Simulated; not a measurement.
## Ti5Te4 (I4/m), supercell: what relaxation changes, and what the functional changes

The script relaxes the structure on one functional and then asks how far other functionals disagree on that geometry.

Method: Kohn-Sham DFT, PBE, PAW, plane waves; other functionals as single points.

## 1. Starting point

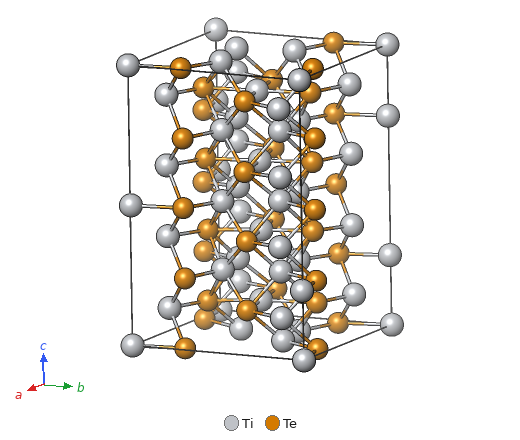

Start, viewed slightly off an axis; titanium light grey, tellurium orange. Bonds to atoms that aren't drawn are left out. Some periodic images of atoms are drawn too.

The cell holds 72 atoms: 40 Ti and 32 Te. Cell: a = 10.164 Å, b = 10.164 Å, c = 15.088 Å, α = 90.0°, β = 90.0°, γ = 90.0°. Ti5Te4 (I4/m, entry of the Crystallography Open Database) (cell 10.16, 10.16, 3.772, 90, 90, 90), 1 x 1 x 4 conventional cells; every coordinate displaced by a Gaussian of 0.05 A.

## 2. Script and output

ASE makes the structure inside the script; the seeds are typed, so the same atoms come back each time. Only Γ is sampled; the cell is 10.1 Å or more across in its periodic directions. A smearing of 0.05 eV is typed, for levels that come near the Fermi level; it changes nothing where a wide gap is open. No cutoff is typed, so the potentials' recommended one is used (420 eV, 500 eV under r2SCAN). Relaxations have a force tolerance of 0.05 eV/Å and at most 57 steps, at fixed cell. Other functionals then run as single points, where residual forces and pressure hint at how far their own minimum lies, scaled by the stiffness.

relax_and_compare.py reads:

```python
import time
import warnings
import numpy as np
from ase.neighborlist import neighbor_list
from ase.spacegroup import crystal
import dft as az

warnings.simplefilter("ignore", az.DeckWarning)
u = crystal(['Ti', 'Ti', 'Te'], [[0, 0, 0], [0.3144, 0.6248, 0], [0.0589, 0.7203, 0]],
            spacegroup=87, setting=1, cellpar=[10.164, 10.164, 3.772, 90, 90, 90])
atoms = u.repeat([1, 1, 4])
atoms.rattle(0.05, seed=30359)
atoms.wrap()
bond_cut = {('Ti', 'Te'): 3.49}  # longest bond (A)
print(atoms.get_chemical_formula(), "-", len(atoms), "atoms; cell", atoms.cell.cellpar().round(3))

def setup(atoms):
    return (
        az.Crystal.from_ase(atoms)
        .calculation()
        .functional("pbe")
        .kpoints(1, 1, 1)
        .occupations("gaussian", width=0.05)
    )

def relaxed(atoms):
    steps = []
    calc = setup(atoms).relax(force_tolerance=0.05, max_steps=57).forces()
    keep = lambda event: steps.append(event["data"]) if event["event"] == "relax_step" and event["data"].get("accepted", True) else None
    try:
        az.Session.from_yaml(calc.to_yaml()).plan(threads=4).execute(on_event=keep)
    except az.NonConvergedError as error:
        print("relaxation stopped at the step limit:", str(error).split(". ")[0])
    final = atoms.copy()
    if steps[-1].get("cell"):
        final.set_cell(steps[-1]["cell"]["cell_ang"])
    final.positions = steps[-1]["positions_ang"]
    print(f"{len(steps)} steps, energy change {steps[-1]['lagrangian_ev'] - steps[0]['lagrangian_ev']:+.3f} eV, largest force component {steps[-1]['allowed_force_max_ev_ang']:.3f} eV/A", flush=True)
    return final

def gap_of(report):
    e = np.concatenate(report["eigenvalues_ev"]); f = np.concatenate(report["occupations"])
    f = f / f.max()  # a half-filled level counts on both sides, so the gap is then zero
    return e[f > 0.3].max(), e[f < 0.7].min()

free = atoms.copy()
free.set_constraint()
before = setup(free).forces().band_table().stress().run(threads=4).report
start = time.time()
final = relaxed(atoms)
final.set_constraint()
print(f"relaxation took {time.time() - start:.0f} s; cell now", final.cell.cellpar().round(3))
after = setup(final).forces().band_table().stress().run(threads=4).report
print("              F (eV/atom)  largest force  gap (eV)  P (GPa)")
for name, r in (("as built", before), ("relaxed", after)):
    homo, lumo = gap_of(r)
    print(f"{name:12s} {r['free_energy_ev'] / len(atoms):12.5f} {np.linalg.norm(r['forces_ev_ang'], axis=1).max():14.3f} {max(lumo - homo, 0):9.3f} {np.trace(r['stress_gpa']) / 3:8.2f}")

def bonds(a):
    i, j, d = neighbor_list("ijd", a, bond_cut)
    pair = np.array(["-".join(sorted(p)) for p in zip(np.array(a.symbols)[i], np.array(a.symbols)[j])])
    return {str(p): (int((pair == p).sum() // 2), round(float(d[pair == p].mean()), 3), round(float(d[pair == p].std()), 3)) for p in sorted(set(pair))}

print("bonds as built (count, mean, spread):", bonds(atoms))
print("bonds relaxed:                       ", bonds(final))
print("other functionals on the relaxed geometry")
print("    functional  rms force (eV/A)  gap (eV)  P (GPa)  time (s)")
for xc, vdw in [("r2scan", None), ("lda", None), ("rpbe", None)]:
    start = time.time()
    try:
        r = setup(final).functional(xc, dispersion=vdw or 'none').forces().band_table().stress().run(threads=4).report
    except az.DftError as error:
        print(xc, 'failed:', str(error)[:110])
        continue
    homo, lumo = gap_of(r)
    print(f"{xc + ('+' + vdw if vdw else ''):>14s} {np.sqrt(np.mean(np.square(r['forces_ev_ang']))):17.3f} {max(lumo - homo, 0):9.3f} {np.trace(r['stress_gpa']) / 3:8.2f} {time.time() - start:9.1f}", flush=True)
```

The run is started by

```bash
$ python relax_and_compare.py
```

The log of the run:

```text
Te32Ti40 - 72 atoms; cell [10.164 10.164 15.088 90.    90.    90.   ]
4 steps, energy change -2.099 eV, largest force component 0.019 eV/A
relaxation took 71 s; cell now [10.164 10.164 15.088 90.    90.    90.   ]
              F (eV/atom)  largest force  gap (eV)  P (GPa)
as built      -4491.56842          1.542     0.000     0.88
relaxed       -4491.59757          0.025     0.079    -0.67
bonds as built (count, mean, spread): {'Te-Ti': (192, 2.814, 0.081)}
bonds relaxed:                        {'Te-Ti': (192, 2.825, 0.048)}
other functionals on the relaxed geometry
    functional  rms force (eV/A)  gap (eV)  P (GPa)  time (s)
        r2scan             0.070     0.000    -1.31      66.9
           lda             0.138     0.083    -7.19      24.3
          rpbe             0.041     0.073     1.71      25.1
```

It took 4 min on 4 threads of Intel Xeon Platinum 8259CL at 2.50GHz (Skylake/Cascade Lake), shared host; peak memory 5.1 GiB; 15 min of CPU time.

## 3. Looking at the results

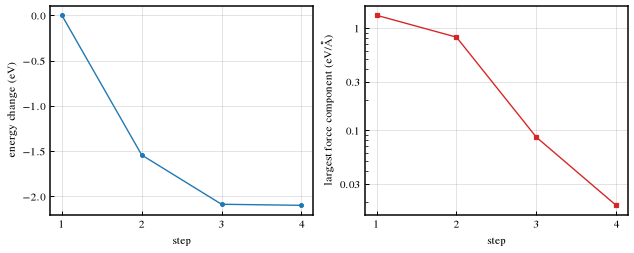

Energy and largest force along the relaxation.

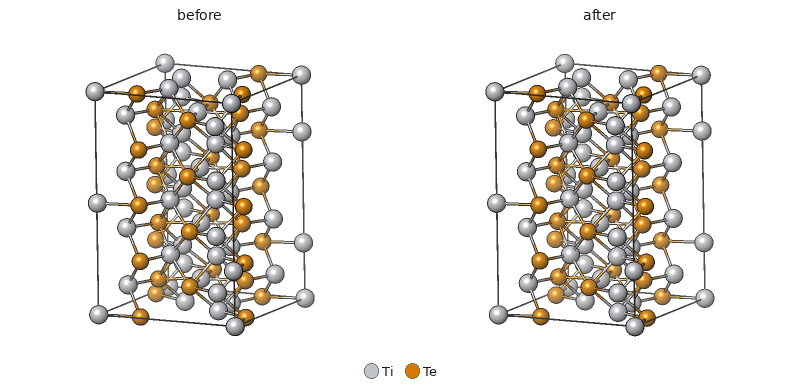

The structure before and after the relaxation, drawn at the same scale. Bonds to atoms that aren't drawn are left out.

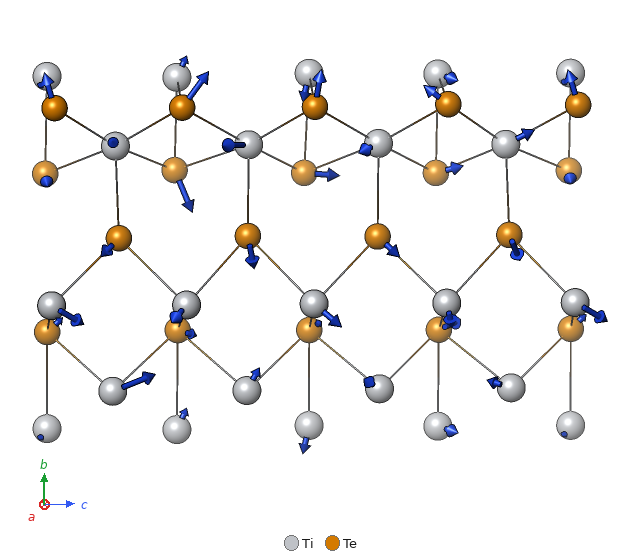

Displacements in the relaxation, exaggerated; the longest in the cell stands for 0.15 Å. Drawn is a slice 5 Å thick, seen along the normal of the bc plane.

The atoms that moved most (Å):

| atom | dx | dy | dz | length |
| --- | --- | --- | --- | --- |
| Ti27 | -0.128 | 0.010 | -0.078 | 0.150 |
| Ti57 | 0.133 | -0.063 | 0.018 | 0.148 |
| Te33 | -0.074 | -0.107 | 0.067 | 0.147 |
| Ti6 | 0.113 | 0.028 | -0.089 | 0.146 |
| Ti46 | 0.097 | 0.095 | -0.033 | 0.140 |
| Te15 | -0.034 | -0.008 | 0.131 | 0.136 |
| Ti7 | 0.053 | 0.039 | 0.115 | 0.133 |
| Te16 | 0.108 | -0.060 | 0.031 | 0.128 |

These labels count atoms from 1, where the script counts from 0.

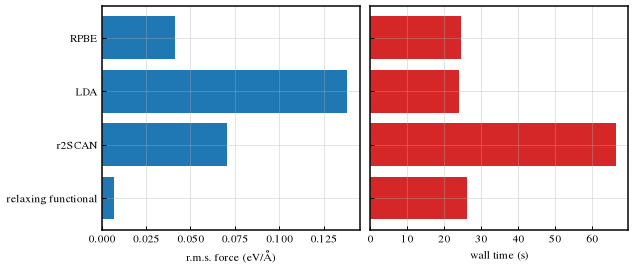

Residual force and time of each functional on the relaxed geometry.

## 4. Outcome

| Item | Value |
| --- | --- |
| energy gained by relaxing | 29.2 meV/atom |
| largest force | 1.5 → 0.025 eV/Å |
| pressure | 0.88 → -0.67 GPa |
| residual force on the relaxed geometry | 0.041 eV/Å (RPBE) to 0.14 eV/Å (LDA) |
| pressure under the other functionals | -7.2 GPa (LDA) to 1.7 GPa (RPBE), against -0.7 GPa for the relaxing one |

What this shows: Relaxing lowers the energy by 29.2 meV/atom over 4 accepted steps, the start counted, which includes undoing the random displacements of the start. Mean bond lengths within the typed cutoffs (spread in brackets): Te-Ti 2.814 (0.081) → 2.825 (0.048) Å. On that geometry LDA leaves the largest residual forces, 0.14 eV/Å r.m.s. against 0.0067 for the functional that relaxed it. Bands overlap or touch in every run, so the cell is a metal at this level and any non-zero gap printed is a spacing between sampled levels. A metal needs a dense mesh, and this one wasn't tested. The library's default PAW files were made with PBE and serve all functionals here, which enters the differences, as does r2SCAN's higher cutoff. The k-sampling is coarse for a crystal this narrow and wasn't tested: pressures can be off by a GPa or more, gaps can be off by tenths of an eV or more and small forces by their own size; differences on the same mesh are the more reliable part, a hybrid's apart.

[Logs are printed without paths, hosts, clocks, repeated set-up lines and the standing remarks that a program may print on its own settings, such as how far it seeks lower states.]

[Hosts, paths, dates, database ids (printed as entryN), source tags and the programs' standing remarks are cut or masked in the printed files.]

[Scripts of this kind were picked in part by their result: those with far moves, changed bonds, near-zero gaps or large misses at database cells are mostly left out.]
